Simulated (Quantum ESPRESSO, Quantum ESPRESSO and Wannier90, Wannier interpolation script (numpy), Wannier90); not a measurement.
# Strain and the Hall conductivities of HfN

Aim: follow the Hall conductivities of HfN as the cell is strained.

Main program and level: Quantum ESPRESSO and Wannier90; PBE, plane waves, spinors with spin–orbit coupling; Wannier interpolation.

The database entry behind the starting cell differs from later determinations by our own check (about 0.3 % short), so it need not match the best structure at ambient conditions.

## 1. The structure

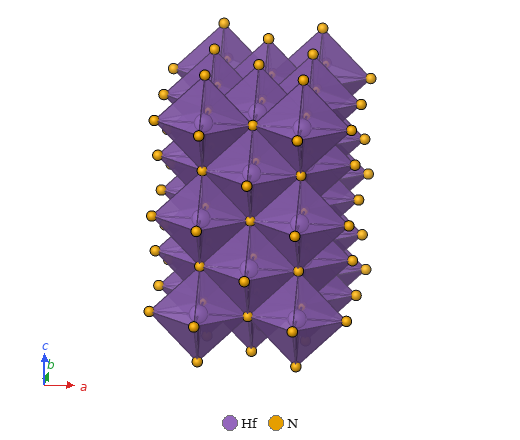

The cell as given, slightly off an axis (hafnium purple, nitrogen orange). 1×2×2 cells are drawn. This picture shows the conventional cell, with its axes. Some periodic images of atoms are drawn too.

The cell is taken from the Crystallography Open Database. 

## 2. Self-consistent run, Quantum ESPRESSO

A spin Hall current needs spin–orbit coupling here, so the states are spinors from the start. The run fixes the density and the energy scale for the windows of the Wannier step.

The input, scf.in:

```
&control
  calculation = 'scf', prefix = 'w', outdir = './tmp', pseudo_dir = './pseudo'
/
&system
  ibrav = 0, nat = 2, ntyp = 2
  ecutwfc = 71
  occupations = 'smearing', smearing = 'fd', degauss = 0.003675
  nbnd = 31
  noncolin = .true., lspinorb = .true.
/
&electrons
  conv_thr = 1e-09, mixing_beta = 0.4, mixing_mode = 'plain', electron_maxstep = 100
/
CELL_PARAMETERS angstrom
 0.00000000 2.25600000 2.25600000
 2.25600000 0.00000000 2.25600000
 2.25600000 2.25600000 0.00000000
ATOMIC_SPECIES
 Hf 1.0 Hf.upf
 N 1.0 N.upf
ATOMIC_POSITIONS crystal
 Hf 0.00000000 0.00000000 0.00000000
 N 0.50000000 0.50000000 0.50000000
K_POINTS automatic
 8 8 8 0 0 0
```

Started as:

```console
$ OMP_NUM_THREADS=1 mpirun -n 4 pw.x -nk 4 -in scf.in > scf.out
```

Output:

```text
[excerpt: banner, timings and solver notes left out]
Program PWSCF v.7.5 starts
     bravais-lattice index     =            0
     lattice parameter (alat)  =       6.0291  a.u.
     unit-cell volume          =     154.9687 (a.u.)^3
     number of atoms/cell      =            2
     number of atomic types    =            2
     number of electrons       =        17.00
     number of Kohn-Sham states=           31
[...]
Called by electrons:
     Called by c_bands:
     Called by *egterg:
     Called by h_psi:
                                        0.00s GPU  (     335 calls)
     General routines
     Parallel routines
=------------------------------------------------------------------------------=
   JOB DONE.
=------------------------------------------------------------------------------=
=------------------------------------------------------------------------------=
   JOB DONE.
=------------------------------------------------------------------------------=
[key lines of the parts left out:]
!    total energy              =    -134.06530228 Ry
the Fermi energy is    18.8374 ev
convergence has been achieved in  11 iterations
```

Wall time 9.7 s (4 MPI ranks of Intel Xeon 6975P-C (Granite Rapids), shared host).

Read from the output:

```yaml
fermi_energy: 18.84 eV
```

The run, held to time reversal, converged; its Fermi energy lies at 18.84 eV on this program's zero.

## 3. States on the Wannier mesh

This interface needs every point of a uniform mesh, without symmetry, and many empty states for the outer window.

The input, nscf.in:

```
&control
  calculation = 'nscf', prefix = 'w', outdir = './tmp', pseudo_dir = './pseudo', verbosity = 'low'
/
&system
  ibrav = 0, nat = 2, ntyp = 2
  ecutwfc = 71
  occupations = 'smearing', smearing = 'fd', degauss = 0.003675
  nbnd = 40
  noncolin = .true., lspinorb = .true.
  nosym = .true., noinv = .true.
/
&electrons
  conv_thr = 1e-09, mixing_beta = 0.4, mixing_mode = 'plain', electron_maxstep = 100, diago_full_acc = .true.
/
CELL_PARAMETERS angstrom
 0.00000000 2.25600000 2.25600000
 2.25600000 0.00000000 2.25600000
 2.25600000 2.25600000 0.00000000
ATOMIC_SPECIES
 Hf 1.0 Hf.upf
 N 1.0 N.upf
ATOMIC_POSITIONS crystal
 Hf 0.00000000 0.00000000 0.00000000
 N 0.50000000 0.50000000 0.50000000
K_POINTS crystal
125
 0.0000000000 0.0000000000 0.0000000000 0.00800000
 0.0000000000 0.0000000000 0.2000000000 0.00800000
 0.0000000000 0.0000000000 0.4000000000 0.00800000
 ... (the rest of the uniform mesh)
```

Started as:

```console
$ OMP_NUM_THREADS=1 mpirun -n 4 pw.x -nk 4 -in nscf.in > nscf.out
```

Output:

```text
[excerpt: banner, timings and solver notes left out]
[banner, memory and clock lines left out]
     bravais-lattice index     =            0
     lattice parameter (alat)  =       6.0291  a.u.
     unit-cell volume          =     154.9687 (a.u.)^3
     number of atoms/cell      =            2
     number of atomic types    =            2
     number of electrons       =        17.00
     number of Kohn-Sham states=           40
     kinetic-energy cutoff     =      71.0000  Ry
     charge density cutoff     =     284.0000  Ry
[...]
Dense  grid:    12387 G-vectors     FFT dimensions: (  36,  36,  36)
     The potential is recalculated from file :
     ./tmp/w.save/charge-density
     Starting wfcs are   28 randomized atomic wfcs +   12 random wfcs
     Band Structure Calculation
     End of band structure calculation
     Number of k-points >= 100: set verbosity='high' to print the bands.
     the Fermi energy is    18.9312 ev
     (compare with:    18.8374 eV, computed in scf)
     XML data file, pseudopotentials, collected wavefunctions
                                        0.00s GPU  (    1644 calls)
                                        0.00s GPU  (    1644 calls)
```

It took 31 s on 4 MPI ranks; 2.1 min of CPU time.

## 4. Overlaps, projections and spin matrices

Overlaps between neighbouring points give spreads and the position operator; the spin matrices serve the spin current.

The input, pw2wan.in:

```
&inputpp
  outdir = './tmp', prefix = 'w', seedname = 'w'
  write_mmn = .true., write_amn = .true., write_spn = .true., spn_formatted = .true.
/
```

Started as:

```console
$ OMP_NUM_THREADS=1 mpirun -n 4 pw2wannier90.x -in pw2wan.in > pw2wannier90.out
```

Output:

```text
[excerpt: banner, timings and solver notes left out]
[banner, memory and clock lines left out]
     Reading nscf_save data
     ./tmp/w.save/
     IMPORTANT: XC functional enforced from input :
     Exchange-correlation= PBE
                           (   1   4   3   4   0   0   0)
     Any further DFT definition will be discarded
     Please, verify this is what you really want
     Reading collected, re-writing distributed wavefunctions
      Spin CASE ( non-collinear )
  Wannier mode is: standalone
  -----------------
  *** Reading nnkp
  -----------------
[...]
0.000000    0.000000    0.000000  2  1  1    1.000000
[... cut ...]
  *** Compute  A projections
  Number of local k points =      125
  AMN calculated
  ---------------
  *** Compute  M
  ---------------
  Number of local k points =      125
  MMN calculated
  ------------------
  *** Compute  Spin
  ------------------
  Number of local k points =      125
  SPIN calculated
  *** Orbital terms are not computed
  *** SHC terms are not computed
  ----------------
  *** Write bands
  ----------------
  *** Plot info is not printed
  *** Parity info is not printed
  ------------
  *** Stop pp
  ------------
     Internal routines:
     Internal routines:
```

Wall time 9.5 s (4 MPI ranks).

## 5. Wannier90

Wannier90 first disentangles the subspace, then fixes the gauge.

The input, w.win:

```
num_wann = 20
num_bands = 32
exclude_bands = 1-8
dis_win_max = 42.12
dis_froz_max = 21.84
dis_num_iter = 200
dis_conv_tol = 1e-7
dis_mix_ratio = 0.8
num_iter = 200
conv_tol = 1e-6
conv_window = 4
num_print_cycles = 50
guiding_centres = true
spinors = true
spn_formatted = true
write_u_matrices = true
begin projections
f=0.000000,0.000000,0.000000:s;d
f=0.500000,0.500000,0.500000:s;p
end projections
begin unit_cell_cart
ang
 0.00000000 2.25600000 2.25600000
 2.25600000 0.00000000 2.25600000
 2.25600000 2.25600000 0.00000000
end unit_cell_cart
begin atoms_frac
Hf 0.00000000 0.00000000 0.00000000
N 0.50000000 0.50000000 0.50000000
end atoms_frac
mp_grid = 5 5 5
begin kpoints
 0.0000000000 0.0000000000 0.0000000000
 0.0000000000 0.0000000000 0.2000000000
 0.0000000000 0.0000000000 0.4000000000
 ... (the rest of the uniform mesh)
end kpoints
```

Started as:

```console
$ OMP_NUM_THREADS=1 mpirun -n 4 wannier90.x w > wannier90.out
```

Output:

```text
[excerpt: banners, tables of k-points and intermediate centres left out]
                                    SYSTEM
                                    ------
                              Lattice Vectors (Ang)
                    a_1     0.000000   2.256000   2.256000
                    a_2     2.256000   0.000000   2.256000
                    a_3     2.256000   2.256000   0.000000
                   Unit Cell Volume:      22.96399  (Ang^3)
                        Reciprocal-Space Vectors (Ang^-1)
                    b_1    -1.392550   1.392550   1.392550
[...]
 All done: wannier90 exiting
```

This step gave:

```
gauge-invariant spread : 22.57 Å²
diagonal spread        : 0.001146 Å²
off-diagonal spread    : 3.726 Å²
total spread           : 26.30 Å²
```

Interpolated by postw90 (geninterp) along a path through the zone, the model misses the run's bands near the Fermi energy by 54 meV r.m.s. (144 meV at most).

## 6. Interpolation on dense meshes

The spin Berry curvature peaks sharply where spin–orbit coupling splits states near the Fermi energy, so the sum is repeated on finer meshes, and a temperature smooths the occupation step.

A script takes Wannier90's subspace and gauge as they are, with no iterations of its own, and reads the exact spin matrices. Pairs of states closer than 0.02 eV are damped in the spin and orbital sums (the key broadening serves the optics alone). Meshes are rounded to multiples of the Wannier mesh, and the results are averaged over the point group, which imposes its zeros and equalities. 

The input, berry.in:

```
seed = w
model = wannier90
reduce_mesh = true
fermi_energy = 18.83740
temperature = 300
threads = 4
electrons = 9
meshes = 40 40 40  80 80 80  120 120 120
outer_window = 1.12 42.12
frozen_window = 1.12 21.84
broadening = 0.1
```

Started as:

```console
$ python berry.py berry.in
```

Output:

```text
Wannier interpolation of Berry-phase quantities

 bands 32, functions 20, k-points 125 (5 5 5), neighbours 8
 states in the outer window: 22 to 30; frozen: 10 to 20
 subspace: Omega_I = 22.5711 A^2 [...]; least singular value of the projections 2.11e-01; [...]; share on the trial orbitals 0.9747
 total spread 26.2988 A^2
   n      centre (A)                     spread (A^2)
   1    0.0000    0.0000    0.0000     2.4375
   2    0.0000    0.0000    0.0000     2.4375
   3    0.0000    0.0000    0.0000     1.1194
   4    0.0000    0.0000    0.0000     1.1194
   5    0.0000    0.0000    0.0000     1.7718
   6    0.0000    0.0000    0.0000     1.7718
[...]
sums are averaged over 96 operations of the point group (48 with time reversal)
 Fermi level of the model for 9 electrons at 300 K: 18.8372 eV (-0 meV from the typed one)
 model ready after 2 s

 anomalous Hall conductivity at the Fermi level (S/cm)
   mesh            T = 0: yz          zx          xy    |  T: yz          zx          xy       seconds   points summed
   40   40   40          0.0         0.0         0.0  |         0.0         0.0         0.0      10.1     64000
   80   80   80          0.0         0.0         0.0  |         0.0         0.0         0.0       3.1     18125
  120  120  120          0.0         0.0         0.0  |         0.0         0.0         0.0       8.3     51625
 mesh 40 40 40: spin Hall z:xy x:yz y:zx    -159.2    -159.2    -159.2; orbital     581.9     581.9     581.9; Nernst   0.000   0.000   0.000
 mesh 80 80 80: spin Hall z:xy x:yz y:zx    -165.5    -165.5    -165.5; orbital     588.9     588.9     588.9; Nernst   0.000   0.000   0.000
 mesh 120 120 120: spin Hall z:xy x:yz y:zx    -162.3    -162.3    -162.3; orbital     585.6     585.6     585.6; Nernst   0.000   0.000   0.000
 largest part removed by the averaging on the shifted mesh 40 40 40 (noise of model and mesh): ahc 0, shc 10, ohc 29

 at the Fermi level, T = 300 K: states below 9.000, density of states 0.597 /eV a cell
[...]
plasma energies xx yy zz (eV):    9.229    9.229    9.229
[...]
spin Hall conductivity ((hbar/e) S/cm); rows current, columns field
   x         0.0        0.0        0.0
             0.0        0.0     -162.3
             0.0      162.3        0.0
   y         0.0        0.0      162.3
             0.0        0.0        0.0
          -162.3        0.0        0.0
   z         0.0     -162.3        0.0
           162.3        0.0        0.0
             0.0        0.0        0.0
 orbital (atom-centred) Hall conductivity ((hbar/e) S/cm); rows current, columns field
   x         0.0        0.0        0.0
             0.0        0.0      585.6
             0.0     -585.6        0.0
   y         0.0        0.0     -585.6
             0.0        0.0        0.0
           585.6        0.0        0.0
   z         0.0      585.6        0.0
          -585.6        0.0        0.0
             0.0        0.0        0.0
[...]
done after 24 s
```

Run time: 24 s. Hardware: 4 threads; peak memory 0.23 GiB; 91 s of CPU time.

The model misses the run's bands near the Fermi energy by more than 50 meV r.m.s. or 400 meV, so its sums are not taken as properties.

This step gave:

```
least singular value of the projections            : 0.2110
miss along the path near the Fermi energy, r.m.s.  : 0.054 eV
miss along the path near the Fermi energy, largest : 0.1443 eV
```

## 7. The state with spin–orbit coupling, Quantum ESPRESSO

The cell is changed (axial strain -0.010, counted from the unstrained cell), and the chain is run anew.

The cell differs from the one that the last finished run ended in (a 3.190 → 3.183 Å, b 3.190 → 3.183 Å, c 3.190 → 3.207 Å, α 60.0 → 59.8°, β 60.0 → 59.8°, γ 60.0 → 60.5°).

Edit scf.in of step 2 so:

```diff
@@ -14,5 +14,5 @@
 CELL_PARAMETERS angstrom
- 0.00000000 2.25600000 2.25600000
- 2.25600000 0.00000000 2.25600000
- 2.25600000 2.25600000 0.00000000
+ 0.00000000 2.26736531 2.23344000
+ 2.26736531 0.00000000 2.23344000
+ 2.26736531 2.26736531 0.00000000
 ATOMIC_SPECIES
```

Started as:

```console
$ OMP_NUM_THREADS=1 mpirun -n 4 pw.x -nk 4 -in scf.in > scf.out
```

Output:

```text
[excerpt: banner, timings and solver notes left out]
[banner, memory and clock lines left out]
     bravais-lattice index     =            0
     lattice parameter (alat)  =       6.0143  a.u.
     unit-cell volume          =     154.9687 (a.u.)^3
     number of atoms/cell      =            2
     number of atomic types    =            2
     number of electrons       =        17.00
     number of Kohn-Sham states=           31
[...]
The total energy is F=E-TS. E is the sum of the following terms:
     one-electron contribution =      -6.53346485 Ry
     hartree contribution      =      13.61335900 Ry
     xc contribution           =     -34.93860075 Ry
     ewald contribution        =    -106.20565465 Ry
     convergence has been achieved in  10 iterations
     XML data file, charge density, pseudopotentials, collected wavefunctions
                                        0.00s GPU  (     596 calls)
                                        0.00s GPU  (     596 calls)
[key lines of the parts left out:]
!    total energy              =    -134.06489901 Ry
the Fermi energy is    18.8484 ev
```

Elapsed: 16 s, on 4 MPI ranks; 62 s of CPU time.

Read from the output:

- Fermi energy: 18.85 eV

The run, held to time reversal, converged; its Fermi energy lies at 18.85 eV on this program's zero.

(Continued in part 2 of 2.)

[Logs and program files are shortened in this print: banners, set-up blocks, solver, clock and traceback lines can be left out without a mark of their own.]

[Logs are printed without paths, hosts, clocks, repeated set-up lines and the standing remarks that a program may print on its own settings, such as how far it seeks lower states.]

[Hosts, paths, dates, database ids (printed as entryN), source tags and the programs' standing remarks are cut or masked in the printed files.]

[Where a cell is said to come from a database of computed structures, the database is the Materials Project.]

[Lattice constants of own cells that a recipe calls measured were typed without a cited source.]
